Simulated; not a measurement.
# Bands by layer and vacuum level of the (001) face of hcp Be (8-atom slab), part 2 of 2

Wanted: the bands by layer, the work function or ionisation potential, and valence spectra of the (001) face of hcp Be (8-atom slab).

DFT, PBEsol, plane-wave PAW, default files, scalar-relativistic.

So far, work function, upper face (eV): step 3 (relaxing the atoms) 5.43.

### Step 4. Bands by layer

The main run: bands along the zone's path, each state's share in the top and middle regions, the DOS and the planar potential.

Contents of input.yaml:

```yaml
crystal:
  lattice:
    - [2.2853, 0.0, 0.0]
    - [-1.14265, 1.9791278553, 0.0]
    - [0.0, 0.0, 26.5447]
  atoms:
    - { symbol: Be, position: [0.3333333333, 0.6666666667, 0.7367259291] }
    - { symbol: Be, position: [0.6666666667, 0.3333333333, 0.6684055893] }
    - { symbol: Be, position: [0.3333333333, 0.6666666667, 0.6010974207] }
    - { symbol: Be, position: [0.6666666667, 0.3333333333, 0.533756268] }
    - { symbol: Be, position: [0.3333333333, 0.6666666667, 0.466243732] }
    - { symbol: Be, position: [0.6666666667, 0.3333333333, 0.3989025793] }
    - { symbol: Be, position: [0.3333333333, 0.6666666667, 0.3315944107] }
    - { symbol: Be, position: [0.6666666667, 0.3333333333, 0.2632740709] }
kpoints:
  mp_grid: { grid: [18, 18, 1] }
scf:
  occupations: { method: fermi_dirac, width: 0.05 }
  n_extra_bands: 8
hamiltonian:
  xc: pbesol
  pseudopotentials: { kind: paw }
output:
  forces: true
  write_potential: true
  volumetric_format: []
  efg: { contact_densities: true }
  dos:
    projected: true
    de: 0.05
    e_range: [-30, 12]
    method: { smearing: { sigma: 0.15, scheme: gaussian } }
  eigenstates:
    kpoints:
      - [0.33333333, 0.33333333, 0.0]
      - [0.31666667, 0.31666667, 0.0]
      - [0.3, 0.3, 0.0]
      - [0.28333333, 0.28333333, 0.0]
      - [0.26666667, 0.26666667, 0.0]
      - [0.25, 0.25, 0.0]
      # [... 40 more points ...]
      - [0.36666667, 0.26666667, 0.0]
      - [0.35, 0.3, 0.0]
    e_range: [-8.0, 4.0]
    unfold:
      supercell_matrix: [[1, 0, 0], [0, 1, 0], [0, 0, 1]]
      layers:
        axis: 3
        edges: [0.112585, 0.365248, 0.398025, 0.601975, 0.634751, 0.887414]
```

On the command line:

```sh
dft run input.yaml --threads 4 --pin off --max-ram 10240MiB --backend cpu --events-out ev --progress --plain --runs-dir out
```

Numbers of over 12 decimals in the logs are rounded to 6 here.

Output:

```text
[...]
Crystal: 8 atoms, lattice volume = 120.059 Å³
Basis set: ecut = 420 eV, 2333 PW (Γ), exchange–correlation on 32×32×360 points (8 copies of the dense FFT grid, shifted against one another)
Bands: 16, of which v1, the nominal top of the filled ones, is band 8 counted from 1 (7 counted from 0)
Symmetry: 12 space group operations
[...]
k-points: 37 of 324
[...]
SCF iter   1: F=—  HF=-721.678680 eV  |F-HF|=—  |Δ(HF+E_count)|=         —  Δρ=2.32e-3  dr2=4.07e-2  ethr=1.77e-3  ⟨swp⟩=11.1  Hψ=5965  notcnv=0  defer=22
[...]
SCF iter   6: F=-721.676054 eV  HF=-721.676053 eV  |F-HF|=7.33e-8  |Δ(HF+E_count)|=   4.41e-7  Δρ=7.20e-6  dr2=9.95e-8  ethr=6.25e-10  ⟨swp⟩=16.4  Hψ=5875  notcnv=0
SCF 1 converged in 6 iterations: F = -721.676054 eV  dr2 = 9.95e-8
[...]
SCF converged after 6 iterations
Free energy (F): -721.676054 eV
[...]
Internal energy: -721.662402 eV  (E = F + TS)
E sigma→0 (E₀):  -721.669228 eV
Entropy (-TS):   -0.013651 eV (-1.706 meV/atom)
Fermi energy:    1.563158 eV
[...]
--- Forces (eV/Å), atoms counted from 1 ---
  atom   1  Be    -0.00000000    -0.00000000     0.00093223
  atom   2  Be    -0.00000000     0.00000000    -0.00138389
  atom   3  Be     0.00000000    -0.00000000    -0.00047801
  atom   4  Be     0.00000000     0.00000000    -0.02454677
  atom   5  Be    -0.00000000    -0.00000000     0.02454677
  atom   6  Be     0.00000000     0.00000000     0.00047801
  atom   7  Be     0.00000000    -0.00000000     0.00138389
  atom   8  Be     0.00000000     0.00000000    -0.00093223
  max |Σ_I F_I| component: 5.55e-17 eV/Å
--- PAW observables at the nuclei: V_zz in 10²¹ V/m², potentials from the cell's mean, atoms counted from 1 ---
  atom   1  Be V_zz =    +0.451922   η = 0.0000   by run symmetry: allowed
            electrostatic potential = -236.343254 V   contact ρ = 235.873813 e/Å³
  atom   2  Be V_zz =    +0.037708   η = 0.0000   by run symmetry: allowed
            electrostatic potential = -236.363011 V   contact ρ = 235.811779 e/Å³
  atom   3  Be V_zz =    -0.053450   η = 0.0000   by run symmetry: allowed
            electrostatic potential = -236.075468 V   contact ρ = 235.745282 e/Å³
  atom   4  Be V_zz =    -0.062345   η = 0.0000   by run symmetry: allowed
            electrostatic potential = -235.914948 V   contact ρ = 235.712752 e/Å³
  atom   5  Be V_zz =    -0.062345   η = 0.0000   by run symmetry: allowed
            electrostatic potential = -235.914948 V   contact ρ = 235.712752 e/Å³
  atom   6  Be V_zz =    -0.053450   η = 0.0000   by run symmetry: allowed
            electrostatic potential = -236.075468 V   contact ρ = 235.745282 e/Å³
  atom   7  Be V_zz =    +0.037708   η = 0.0000   by run symmetry: allowed
            electrostatic potential = -236.363011 V   contact ρ = 235.811779 e/Å³
  atom   8  Be V_zz =    +0.451922   η = 0.0000   by run symmetry: allowed
            electrostatic potential = -236.343254 V   contact ρ = 235.873813 e/Å³
--- Band table (eV; the first three rows and the last of 37) ---
  k-point 0: bands = [... 4 lower, -6.0433, -4.7842, -3.4640, -1.0359, -0.8392, 3.9575, 5.5948, 6.5246, ... 4 higher]
  k-point 1: bands = [... 4 lower, -5.9527, -4.6909, -3.3636, -0.9386, -0.7341, 3.9988, 5.6638, 6.6244, ... 4 higher]
  k-point 2: bands = [... 4 lower, -5.6817, -4.4123, -3.0641, -0.6494, -0.4198, 4.1178, 5.8598, 6.9187, ... 4 higher]
  k-point 36: bands = [... 4 lower, 0.7952, 0.7952, 1.0735, 1.1190, 1.1190, 2.1230, 2.4325, 2.4325, ... 4 higher]
```

It took 3.3 s on 4 threads of Arm Neoverse V2, shared host; peak memory 0.42 GiB; 12 s of CPU time.

This step gave:

```yaml
zero_of_energy: Fermi level
share_of_occupied_states_in_no_projected_shell: 0.3583 of the occupied states in the window
dos_at_the_fermi_level: 1.567 states/eV/cell
work_function_upper_face: 5.425 eV
work_function_lower_face: 5.425 eV
```

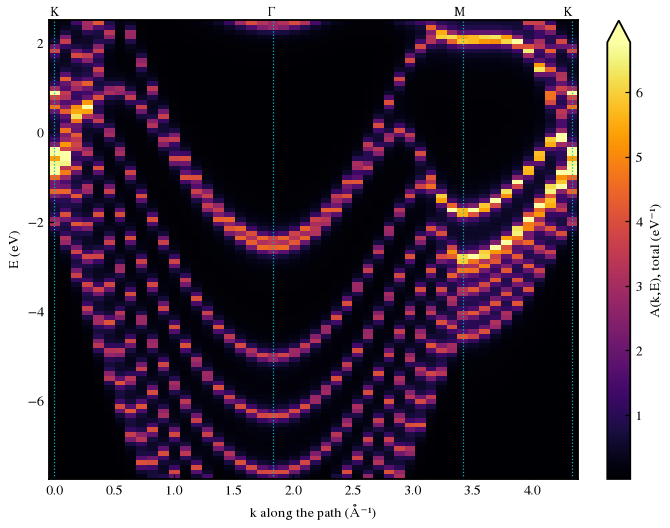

A(k,E), total over k along the path and E. Zero: Fermi level.

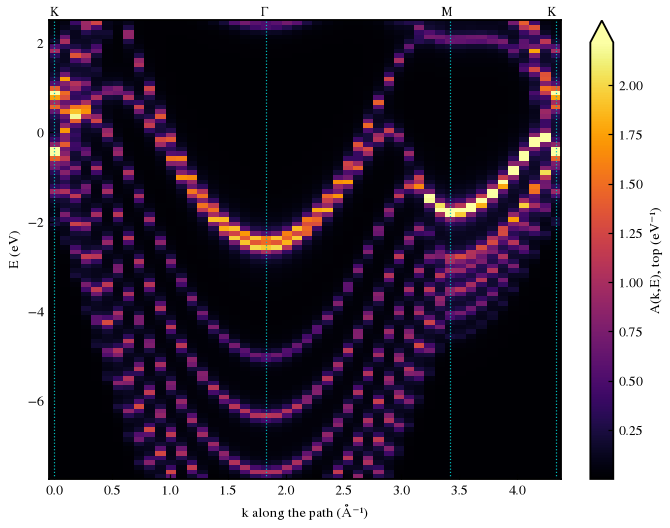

A(k,E), top over k along the path and E. Zero: Fermi level.

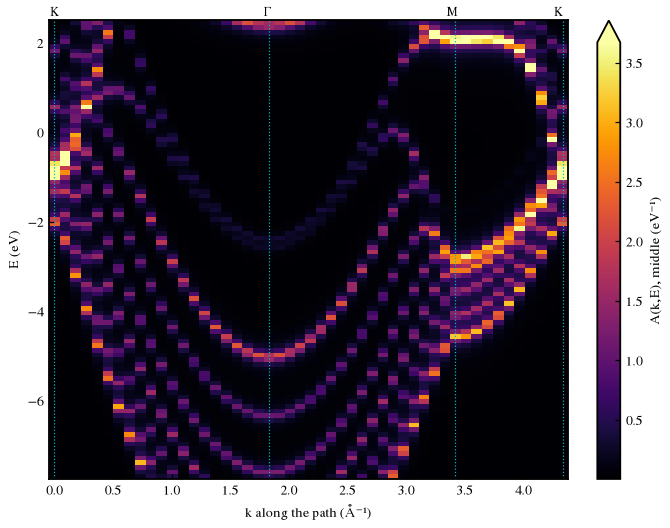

A(k,E), middle over k along the path and E. Zero: Fermi level.

Peaks of A(k,E) at the labelled points: for each region the eleven nearest the zero at most, each over 6 % of that point's highest, and the highest may be left out; weight and spread sum the levels within three half widths or 0.3 eV, so near peaks share levels. Peaks of the spectral function, the first 40 of 57 rows:

```tsv
point	weight on	E (eV)	A (1/eV)	weight near the peak	rms spread of levels (eV)
K	total	-2	4.121	1	0
K	total	-1.34	4.57	1	0
K	total	-0.9	10.58	4	0.07
K	total	-0.78	10.86	5	0.153
K	total	-0.46	12.01	3	0.021
K	total	0.56	4.633	1	0
K	total	0.86	8.232	2	0
K	total	1.84	4.092	1	0
K	top	-2	0.282	0.063	0
K	top	-1.34	0.961	0.227	0
K	top	-0.46	4.588	1.212	0.02
K	top	0.56	1.444	0.291	0
K	top	0.86	4.029	1	0
K	top	1.84	1.043	0.252	0
K	middle	-2	3.006	0.741	0
K	middle	-1.34	1.644	0.314	0
K	middle	-0.9	8.949	3.031	0.067
K	middle	-0.5	1.779	1.367	0.115
K	middle	0.56	1.53	0.37	0
K	middle	1.84	1.233	0.304	0
Γ	total	-7.6	3.976	1	0
Γ	total	-6.34	3.98	1	0
Γ	total	-5.02	3.974	1	0
Γ	total	-2.6	4.546	2	0.098
Γ	total	-2.4	4.536	2	0.098
Γ	total	2.4	3.963	1	0
Γ	top	-7.6	1.044	0.262	0
Γ	top	-6.34	1.084	0.273	0
Γ	top	-5.02	0.716	0.179	0
Γ	top	-2.6	2.014	0.875	0.098
Γ	top	-2.4	1.957	0.875	0.098
Γ	top	2.4	0.708	0.179	0
Γ	middle	-7.6	1.249	0.314	0
Γ	middle	-6.34	1.083	0.271	0
Γ	middle	-5.02	2.299	0.581	0
Γ	middle	-2.6	0.235	0.122	0.096
Γ	middle	-2.4	0.324	0.122	0.096
Γ	middle	2.4	2.197	0.555	0
M	total	-4.56	4.147	1	0
M	total	-4.08	4.246	1	0
```

The DOS has structure finer than the step of the table below, so its rows give means over 1 eV, whole bins alone (the curve runs from -12.6 to 4.88 eV). Peaks (eV: height): total -5.3: 2.22, -4.2: 2.70, -3.1: 2.43, -2.4: 2.75, -1.5: 2.58, -1.0: 2.60, 2.9: 3.15; Be 2s -8.4: 1.35, -7.5: 1.35, -7.0: 1.53, -5.9: 1.56, -5.3: 1.86, -4.2: 1.83, 2.2: 1.46; Be 2p* -3.1: 1.27, -2.4: 1.56, -1.0: 1.81, -0.1: 1.46, 0.5: 1.13, 2.9: 2.16.

* holds the states left over by the projection beside any projected weight of its own. DOS against E, zero at the Fermi level; means over each step; values in states/eV/cell:

```tsv
E (eV)	total	Be 2s	Be 2p*
-12	0	0	0
-11	0.0760	0.0753	7.2e-4
-10	0.471	0.464	0.00666
-9	0.771	0.753	0.0181
-8	1.09	1.05	0.0427
-7	1.23	1.15	0.0817
-6	1.48	1.31	0.170
-5	1.78	1.40	0.376
-4	1.97	1.27	0.693
-3	1.91	0.925	0.981
-2	2.25	0.922	1.33
-1	2.06	0.675	1.38
0	1.41	0.367	1.04
1	0.766	0.105	0.661
2	1.85	0.683	1.17
3	2.74	0.757	1.98
4	2.06	0.510	1.55
```

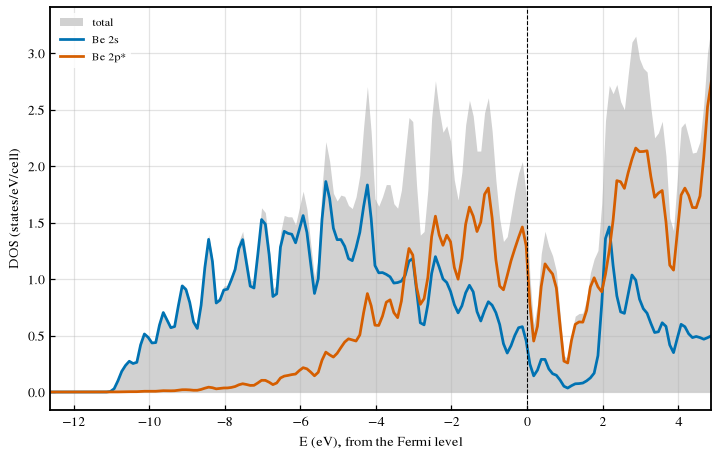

DOS, plotted against E.

This run's widths, added to any smearing of the DOS itself: Gaussian 0.35 eV, Lorentzian 0.1 eV. Table of intensity by binding energy, zero at the Fermi level; values in % of the maximum within 13 eV:

```tsv
binding energy (eV)	21.2 eV	150 eV	1486.7 eV	8047.8 eV = 9251.7 eV
0	37.5	21.6	18.0	17.6
2	89.0	65.5	58.3	57.4
4	88.3	85.5	82.8	82.4
6	76.9	89.2	90.7	90.7
8	48.9	59.0	61.6	61.8
10	23.4	27.7	30.5	30.7
12	-	0.473	0.498	0.500
```

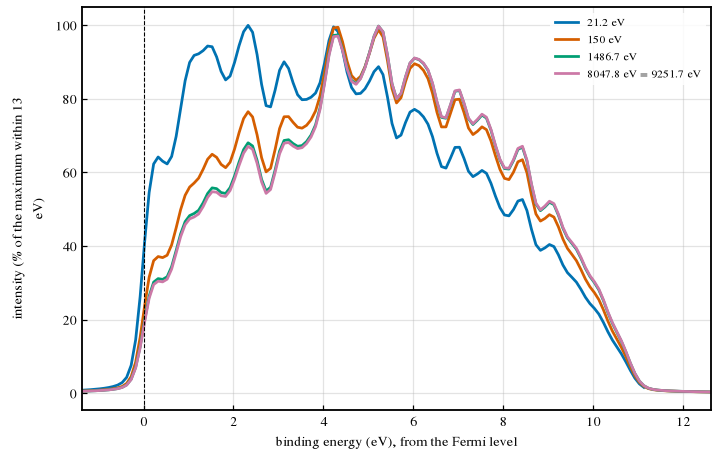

Intensity, plotted against binding energy.

Maxima picked by a test of local sharpness, so broad peaks and shoulders can be missing; peaks within 0.45 eV of a curve's cut are left out. Valence peaks, by row, the first 40 of 51 rows:

```tsv
photon energy (eV)	binding energy (eV)	height (% of the maximum within 13 eV)	main shell	its share (%)
21.2	9.05	40.5	Be 2s	98.21
21.2	8.4	52.94	Be 2s	97.57
21.2	7.55	60.61	Be 2s	96.22
21.2	7	67.28	Be 2s	95.19
21.2	6	77.19	Be 2s	91.41
21.2	5.2	88.73	Be 2s	86.94
21.2	4.25	99.87	Be 2s	76.2
21.2	3.15	90.07	Be 2s	60.06
21.2	2.35	100	Be 2s	53.46
21.2	1.45	94.56	Be 2p*	54.54
21.2	0.3	64.25	Be 2p*	62.58
150	9.05	48.62	Be 2s	99.77
150	8.4	63.8	Be 2s	99.7
150	7.55	72.5	Be 2s	99.52
150	7	80.41	Be 2s	99.39
150	6.05	89.55	Be 2s	98.91
150	5.25	98.89	Be 2s	98.28
150	4.3	100	Be 2s	96.52
150	3.15	75.47	Be 2s	92.79
150	2.35	76.59	Be 2s	90.81
150	1.55	64.98	Be 2s	88.39
1487	9.05	52.03	Be 2s	99.97
1487	8.4	67.22	Be 2s	99.97
1487	7.55	75.71	Be 2s	99.94
1487	7	82.75	Be 2s	99.93
1487	6.05	91.08	Be 2s	99.87
1487	5.25	100	Be 2s	99.8
1487	4.3	97.94	Be 2s	99.57
1487	3.2	69.06	Be 2s	99.08
1487	2.35	68.22	Be 2s	98.76
1487	1.55	55.95	Be 2s	98.38
8048	9.05	52.32	Be 2s	100
8048	8.4	67.49	Be 2s	99.99
8048	7.55	75.95	Be 2s	99.99
8048	7	82.9	Be 2s	99.99
8048	6.05	91.13	Be 2s	99.98
8048	5.25	100	Be 2s	99.96
8048	4.3	97.61	Be 2s	99.92
8048	3.2	68.31	Be 2s	99.82
8048	2.35	67.25	Be 2s	99.76
```

The planar mean, electrostatic potential oscillates, so the rows of the table below give means over windows of 1.77 Å about each position, cut where the curve ends. Its maxima inside the range that stand out by 2 % of the span (Å: eV): 7.8: -1.01, 9.7: -1.44, 11.5: -1.62, 13.3: -1.63, 15.0: -1.62, 16.8: -1.44, 18.7: -1.01. Its minima: 6.9: -12.0, 8.8: -12.5, 10.6: -12.8, 12.4: -13.0, 14.2: -13.0, 15.9: -12.8, 17.7: -12.5, 19.6: -12.0.

From the Fermi level. The planar mean, electrostatic potential by z; means over each step:

```tsv
z (Å)	planar mean, electrostatic potential (eV)
0.89	5.43
2.66	5.42
4.43	5.32
6.20	-1.83
7.97	-6.16
9.74	-6.71
11.51	-6.93
13.28	-6.95
15.05	-6.92
16.82	-6.71
18.59	-6.16
20.36	-1.78
22.13	5.32
23.90	5.42
25.67	5.43
```

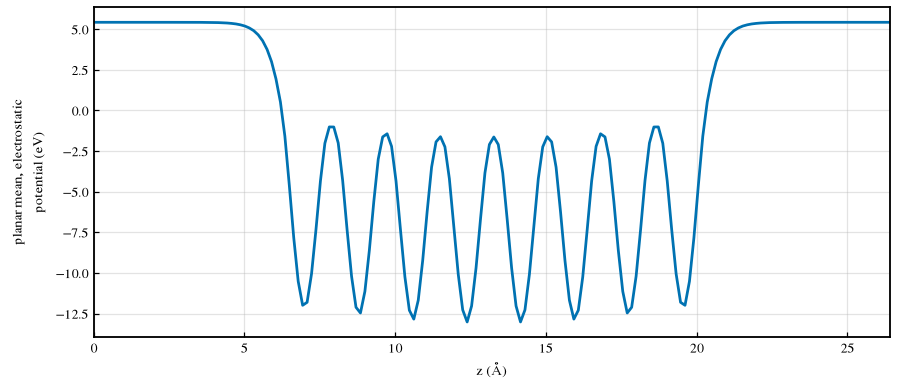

Planar mean, electrostatic potential against z.

The broadened DOS, unweighted empty DOS by E, zero at the Fermi level; read off at these points:

```tsv
E (eV)	broadened DOS, unweighted empty DOS (states/eV/cell)
-0.750	5.3e-4
-0.500	0.0160
-0.250	0.144
0.000	0.487
0.250	0.879
0.500	1.11
0.575	1.11
0.750	0.943
1.000	0.627
1.250	0.610
1.500	0.830
1.750	1.23
2.000	1.89
2.250	2.46
2.500	2.69
2.750	2.86
2.875	2.90
3.000	2.86
3.250	2.59
3.500	2.25
3.750	1.97
4.000	2.00
4.250	2.19
```

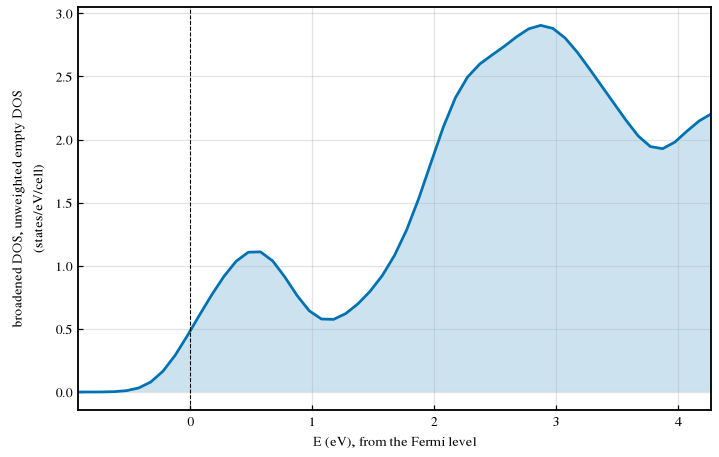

Broadened DOS, unweighted empty DOS against E.

The spectra weight each projected shell by its atomic cross section (Dirac–Hartree–Slater) and angular factor, for unpolarised light with the analyser at 45° from the beam. Broadening, on top of any smearing of the DOS itself: a Gaussian of 0.35 eV and a Lorentzian of 0.1 eV plus 0 times the binding energy (full widths), Fermi edge at 300 K. Each atom is damped by exp[−depth/(λ cos θ)], θ = 0° from the normal, λ from the universal curve. Curves are cut 10 eV under the photon energy, above any shell that the free atom's threshold puts out of reach, or at the lower edge of the window: 11.2 eV at 21.2 eV, 12.7 eV at 150 eV, 12.7 eV at 1486.7 eV, 12.7 eV at 8047.8 eV and 12.7 eV at 9251.7 eV. A star in tables and legends marks shells that hold the states left over by the projection (35.8 % of the filled ones), a stand-in for orbitals that the files don't project on. Dipole terms alone, which is rough above 3 keV; no background, satellites or final-state effects.

How the area divides among the shells (%):

```tsv
shell	21.2 eV	150 eV	1486.7 eV	8047.8 eV	9251.7 eV
Be 2s	72.3	95.6	99.5	99.9	99.9
Be 2p*	27.7	4.4	0.5	0.1	0.1
```

Regions along c: top from 16.8 to 23.6 Å, middle from 10.6 to 16.0 Å.

States with weight above 0.08 nearest the zero at K of the zone, within the window kept, -7.9 to 2.5 eV (levels that the program groups as degenerate share a row):

```tsv
E (eV)	weight, total	weight, top	weight, middle
-2.01	1.00	0.06	0.74
-1.34	1.00	0.23	0.31
-0.91	2.00	0.01	1.95
-0.77	2.00	0.10	1.08
-0.49	1.00	0.33	0.27
-0.44	2.00	0.88	0.02
0.56	1.00	0.29	0.37
0.87	2.00	1.00	0.00
1.84	1.00	0.25	0.30
```

States with weight above 0.08 nearest the zero at Γ of the zone, within the window kept, -7.9 to 2.5 eV (levels that the program groups as degenerate share a row):

```tsv
E (eV)	weight, total	weight, top	weight, middle
-7.61	1.00	0.26	0.31
-6.35	1.00	0.27	0.27
-5.03	1.00	0.18	0.58
-2.60	1.00	0.45	0.05
-2.40	1.00	0.43	0.07
2.39	1.00	0.18	0.56
```

States with weight above 0.08 nearest the zero at M of the zone, within the window kept, -7.9 to 2.5 eV (levels that the program groups as degenerate share a row):

```tsv
E (eV)	weight, total	weight, top	weight, middle
-4.56	1.00	0.05	0.78
-4.08	1.00	0.17	0.41
-3.56	1.00	0.27	0.36
-3.11	1.00	0.20	0.57
-2.85	1.00	0.13	0.56
-2.82	1.00	0.19	0.38
-1.79	1.00	0.48	0.01
-1.79	1.00	0.48	0.00
2.07	1.00	0.10	0.69
2.09	1.00	0.11	0.62
```

The largest force component on a free atom is 0.001 eV/Å, so the atoms are at rest for these settings too. At the Fermi level the DOS is 1.57 states/eV a cell.

### Step 5. Outcome

```yaml
work_function: 5.43 eV
states_held_at_the_top: -0.44 eV at K (44 % on each face); 0.87 eV at K (50 % on each face); -1.79 eV at M (48 % on each face); -1.79 eV at M (48 % on each face)
```

**Reading.** The Fermi level of the (001) face of hcp Be (8-atom slab) lies 5.43 eV below the vacuum. 5 levels of weight over 0.3 between −3.0 and 3.0 eV at the labelled points keep to the outer layers (over 36 % in the top region, under 6 % in the middle), as surface states do (in so thin a slab a quantum-well level with a node in the middle can look the same); of these the nearest to the zero is at -0.44 eV (K). At 21.2 eV the valence spectrum has its highest listed peaks within 10.8 eV at 1.4 eV (Be 2p*), 2.4 eV (Be 2s), 3.1 eV (Be 2s), 4.2 eV (Be 2s) and 5.2 eV (Be 2s). At 1486.7 eV the valence spectrum has its highest listed peaks within 12.2 eV at 4.3 eV (Be 2s), 5.2 eV (Be 2s), 6.0 eV (Be 2s), 7.0 eV (Be 2s) and 7.5 eV (Be 2s). The shell named is the one with most of the intensity, cross sections included, not always the one with most states there. Runs of this task that aren't shown: a run on the same cell and settings as one shown. Small or evenly spaced maxima in the DOS and spectra can be ripples of the k-mesh or the slab's few quantum-well levels. The slab's own atoms span 12.6 Å, so bulk bands appear as a few quantum-well levels, and states of the two faces can mix.

[Logs are printed without paths, hosts, clocks, repeated set-up lines and the standing remarks that a program may print on its own settings, such as how far it seeks lower states.]

[Hosts, paths, dates, database ids (printed as entryN), source tags and the programs' standing remarks are cut or masked in the printed files.]

[Maps of the electrostatic potential energy from the program leave out the sawtooth potential of an applied field or a dipole correction, so their vacuum need not be flat; work functions include it.]
